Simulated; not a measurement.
# Phonons of RbBr, coloured by their Grüneisen parameters

RbBr, cubic, space group Fm3̄m (No. 225), with a = 7.017 Å. Phonons computed with PBE from force constants that density-functional perturbation theory gave on 4 × 4 × 4 wavevectors (a plane-wave cutoff of 420 eV and 8 × 8 × 8 k-points).

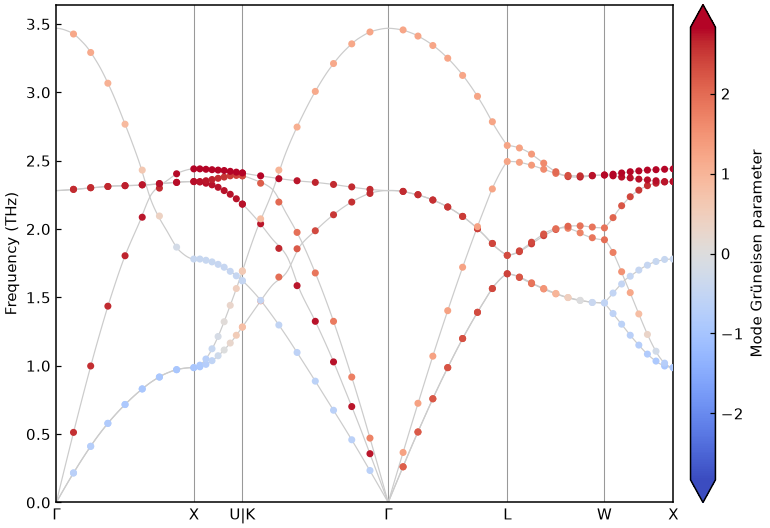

The Grüneisen parameter of a mode, −d ln ω / d ln V, tells how its frequency responds to a change of volume; here it comes from phonons at 98.5 and 101.5 % of the volume. Apart from Γ itself it runs on this path from −0.96 (between X and Γ, about 12 % of the way from X, 0.97 THz) to 2.83 (at X, 2.44 THz). 23 % of the points are negative: these modes stiffen as the crystal expands, and where they dominate, at low temperature, they can make it contract on heating.

Run time: 3.4 min on 2 threads of Arm Neoverse V1, shared host (DFPT phonons, PBE, RbBr, 2 atoms, k-mesh 8×8×8, cutoff 420 eV, q-mesh 4×4×4).
